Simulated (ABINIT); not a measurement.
**Optical-spectrum calculation, with input and output: ZrB (part 1 of 2)**

ZrB (Fm-3m, 2 atoms in the cell), computed with Kohn-Sham DFT of a periodic cell, LDA, PseudoDojo NC SR LDA v0.4.1 standard, no spin polarisation (ABINIT 10.8.3).

The structure derives from an entry of the Crystallography Open Database.

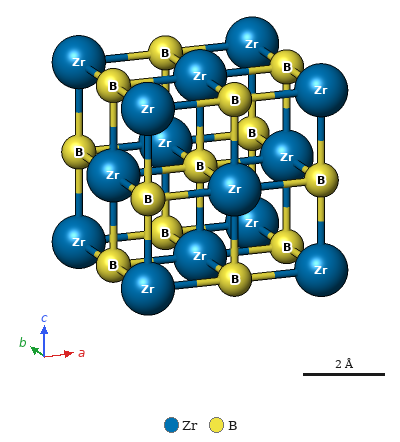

Figure 1. The structure (ball-and-stick view of the cell 4 times as large as that of the calculation, set on its symmetry axes, seen slightly off an axis).

The input
```
# Datasets
ndtset 3

# Pseudopotentials
pp_dirpath "./"
pseudos "Zr.upf, B.upf"

# Structure
acell 3.2880465325 3.2880465325 3.2880465325 Angstrom
rprim
     0.0000000000     0.7071067812     0.7071067812
     0.7071067812     0.0000000000     0.7071067812
     0.7071067812     0.7071067812     0.0000000000
ntypat 2
znucl 40 5
natom 2
typat 1 2
xred
            0.0            0.0            0.0
            1/2            1/2            1/2

# Plane-wave basis
ecut 28.0

# k points
ngkpt 6 6 6
nshiftk 4
shiftk
     0.5000000000     0.5000000000     0.5000000000
     0.5000000000     0.0000000000     0.0000000000
     0.0000000000     0.5000000000     0.0000000000
     0.0000000000     0.0000000000     0.5000000000
istwfk *1

# Exchange and correlation
ixc 7

# Bands and occupations
occopt 3
tsmear 0.05 eV

# SCF cycle
nstep 80

# Output
iomode 3
prteig 0
prtebands 0

# Dataset 1: ground state
nband1 12
tolvrs1 1.0e-12
prtden1 1
prtwf1 0
kptopt1 1

# Dataset 2: empty bands at fixed density
iscf2 -3
getden2 1
nband2 24
nbdbuf2 4
tolwfr2 1.0e-12
nstep2 120
prtden2 0
kptopt2 1

# Dataset 3: wave functions and velocity matrix elements in the full zone
optdriver3 8
wfk_task3 "wfk_optics_fullbz"
getwfk3 2
nband3 20
kptopt3 1
prtevk3 1
inclvkb3 2
```

File optic.abi
```
&FILES
 ddkfile_1 = 'runo_DS3_1_EVK.nc',
 ddkfile_2 = 'runo_DS3_2_EVK.nc',
 ddkfile_3 = 'runo_DS3_3_EVK.nc',
 wfkfile = 'runo_DS3_WFK.nc'
/
&PARAMETERS
 broadening = 0.001837,
 domega = 0.002,
 maxomega = 0.8,
 scissor = 0.000000,
 tolerance = 0.002
/
&COMPUTATIONS
 num_lin_comp = 1,
 lin_comp = 11,
 num_nonlin_comp = 0
/
```

Command:
```bash
abinit run.abi > log 2>&1
optic optic.abi > optic.log 2>&1
```

The program's output
```
.Version 10.8.3 of ABINIT
 DATASET    1 : space group Fm -3 m (#225); Bravais cF (face-center cubic)
================================================================================
 Values of the parameters that define the memory need for DATASET  1.
     intxc =       0    ionmov =       0      iscf =       7    lmnmax =       6
     lnmax =       6     mgfft =      30  mpssoang =       3    mqgrid =    3001
     natom =       2  nloc_mem =       1    nspden =       1   nspinor =       1
    nsppol =       1      nsym =      48    n1xccc =    2501    ntypat =       2
    occopt =       3   xclevel =       1
       mpw =        1230          nfft =       27000          nkpt =          28
================================================================================
================================================================================

 DATASET    2 : space group Fm -3 m (#225); Bravais cF (face-center cubic)
================================================================================
 Values of the parameters that define the memory need for DATASET  2.
     intxc =       0    ionmov =       0      iscf =      -3    lmnmax =       6
     lnmax =       6     mgfft =      30  mpssoang =       3    mqgrid =    3001
     natom =       2  nloc_mem =       1    nspden =       1   nspinor =       1
    nsppol =       1      nsym =      48    n1xccc =    2501    ntypat =       2
    occopt =       3   xclevel =       1
       mpw =        1230          nfft =       27000          nkpt =          28
================================================================================
================================================================================

 DATASET    3 : space group Fm -3 m (#225); Bravais cF (face-center cubic)
================================================================================
 Values of the parameters that define the memory need for DATASET  3.
     intxc =       0    ionmov =       0      iscf =       7    lmnmax =       6
     lnmax =       6     mgfft =      30  mpssoang =       3    mqgrid =    3001
     natom =       2  nloc_mem =       1    nspden =       1   nspinor =       1
    nsppol =       1      nsym =      48    n1xccc =    2501    ntypat =       2
    occopt =       3   xclevel =       1
       mpw =        1230          nfft =       27000          nkpt =          28
================================================================================
================================================================================

--------------------------------------------------------------------------------
------------- Echo of variables that govern the present computation ------------
--------------------------------------------------------------------------------
 -outvars: echo values of preprocessed input variables --------
            acell      6.2135074357E+00  6.2135074357E+00  6.2135074357E+00 Bohr
              amu      9.12240000E+01  1.08110000E+01
             ecut      2.80000000E+01 Hartree
           getden1          0
           getden2          1
           getden3          0
           getwfk1          0
           getwfk2          0
           getwfk3          2
             iscf1          7
             iscf2         -3
             iscf3          7
              ixc           7
           jdtset        1    2    3
         kptrlatt        6   -6    6     -6    6    6     -6   -6    6
          kptrlen      5.27233589E+01
            natom           2
            nband1         12
            nband2         24
            nband3         20
           nbdbuf1          0
           nbdbuf2          4
           nbdbuf3          0
           ndtset           3
            ngfft          30      30      30
             nkpt          28
            nstep1         80
            nstep2        120
            nstep3         80
             nsym          48
           ntypat           2
           occopt           3
        optdriver1          0
        optdriver2          0
        optdriver3          8
           prtden1          1
           prtden2          0
           prtden3          1
        prtebands           0
           prteig           0
           prtevk1          0
           prtevk2          0
           prtevk3          1
            prtwf1          0
            prtwf2          1
            prtwf3          1
            rprim      0.0000000000E+00  7.0710678120E-01  7.0710678120E-01
                       7.0710678120E-01  0.0000000000E+00  7.0710678120E-01
                       7.0710678120E-01  7.0710678120E-01  0.0000000000E+00
           shiftk      5.00000000E-01  5.00000000E-01  5.00000000E-01
          spgroup         225
           tolvrs1     1.00000000E-12
           tolvrs2     0.00000000E+00
           tolvrs3     0.00000000E+00
           tolwfr1     0.00000000E+00
           tolwfr2     1.00000000E-12
           tolwfr3     0.00000000E+00
           tsmear      1.83746611E-03 Hartree
            typat      1  2
         wfk_task1          0
         wfk_task2          0
         wfk_task3          7
           xangst      0.0000000000E+00  0.0000000000E+00  0.0000000000E+00
                       2.3250000000E+00  2.3250000000E+00  2.3250000000E+00
            xcart      0.0000000000E+00  0.0000000000E+00  0.0000000000E+00
                       4.3936132428E+00  4.3936132428E+00  4.3936132428E+00
             xred      0.0000000000E+00  0.0000000000E+00  0.0000000000E+00
                       5.0000000000E-01  5.0000000000E-01  5.0000000000E-01
            znucl       40.00000    5.00000

================================================================================

 chkinp: Checking input parameters for consistency, jdtset=   1.

 chkinp: Checking input parameters for consistency, jdtset=   2.

 chkinp: Checking input parameters for consistency, jdtset=   3.

================================================================================
== DATASET  1 ==================================================================

--- !DatasetInfo
iteration_state: {dtset: 1, }
dimensions: {natom: 2, nkpt: 28, mband: 12, nsppol: 1, nspinor: 1, nspden: 1, mpw: 1230, }
cutoff_energies: {ecut:  28.0, pawecutdg:  -1.0, }
electrons: {nelect:   1.50000000E+01, charge:   0.00000000E+00, occopt:   3.00000000E+00, tsmear:   1.83746611E-03, }
meta: {optdriver: 0, ionmov: 0, optcell: 0, iscf: 7, paral_kgb: 0, }
...

 Exchange-correlation functional for the present dataset will be:
  LDA: Perdew-Wang 92 LSD fit to Ceperley-Alder data - ixc=7
  J.P.Perdew and Y.Wang, PRB 45, 13244 (1992)

 Real(R)+Recip(G) space primitive vectors, cartesian coordinates (Bohr,Bohr^-1):
 R(1)=  0.0000000  4.3936132  4.3936132  G(1)= -0.1138016  0.1138016  0.1138016
 R(2)=  4.3936132  0.0000000  4.3936132  G(2)=  0.1138016 -0.1138016  0.1138016
 R(3)=  4.3936132  4.3936132  0.0000000  G(3)=  0.1138016  0.1138016 -0.1138016
 Unit cell volume ucvol=  1.6962719E+02 bohr^3
 Angles (23,13,12)=  6.00000000E+01  6.00000000E+01  6.00000000E+01 degrees

 getcut: wavevector=  0.0000  0.0000  0.0000  ngfft=  30  30  30
         ecut(hartree)=     28.000   => boxcut(ratio)=   2.02919

--- Pseudopotential description ------------------------------------------------
- pspini: atom type   1  psp file is ./Zr.upf
  40.00000  12.00000  180309                  znucl, zion, pspdat
12 -1012 2 -1 1584                            pspcod,pspxc,lmax,lloc,mmax
     nproj     2     2     2

- pspini: atom type   2  psp file is ./B.upf
   5.00000   3.00000  180309                  znucl, zion, pspdat
12 -1012 1 -1 1498                            pspcod,pspxc,lmax,lloc,mmax
     nproj     2     2     0

   3.31032686E+02                                ecore*ucvol(ha*bohr**3)
--------------------------------------------------------------------------------

================================================================================

--- !BeginCycle
iteration_state: {dtset: 1, }
solver: {iscf: 7, nstep: 80, nline: 4, wfoptalg: 0, }
tolerances: {tolvrs: 1.00E-12, }
...

     iter   Etot(hartree)      deltaE(h)  residm     vres2
 ETOT  1  -53.594654275218    -5.359E+01 7.671E-02 1.700E+02
 ETOT  2  -53.637780131435    -4.313E-02 4.676E-03 8.196E+01
 ETOT  3  -53.660706828376    -2.293E-02 2.840E-03 1.231E-01
 ETOT  4  -53.660753897186    -4.707E-05 1.575E-03 4.876E-03
 ETOT  5  -53.660755559638    -1.662E-06 6.750E-04 1.747E-04
 ETOT  6  -53.660755615003    -5.536E-08 7.991E-04 7.522E-06
 ETOT  7  -53.660755617254    -2.251E-09 3.347E-04 5.861E-08
 ETOT  8  -53.660755617272    -1.787E-11 4.470E-04 8.054E-11
 ETOT  9  -53.660755617272    -1.350E-13 1.750E-04 5.186E-12
 ETOT 10  -53.660755617270     2.132E-12 3.249E-04 4.560E-14

 At SCF step   10       vres2   =  4.56E-14 < tolvrs=  1.00E-12 =>converged.

 Cartesian components of stress tensor (hartree/bohr^3)
  sigma(1 1)= -8.20566714E-04  sigma(3 2)=  0.00000000E+00
  sigma(2 2)= -8.20566714E-04  sigma(3 1)=  0.00000000E+00
  sigma(3 3)= -8.20566714E-04  sigma(2 1)=  0.00000000E+00
```
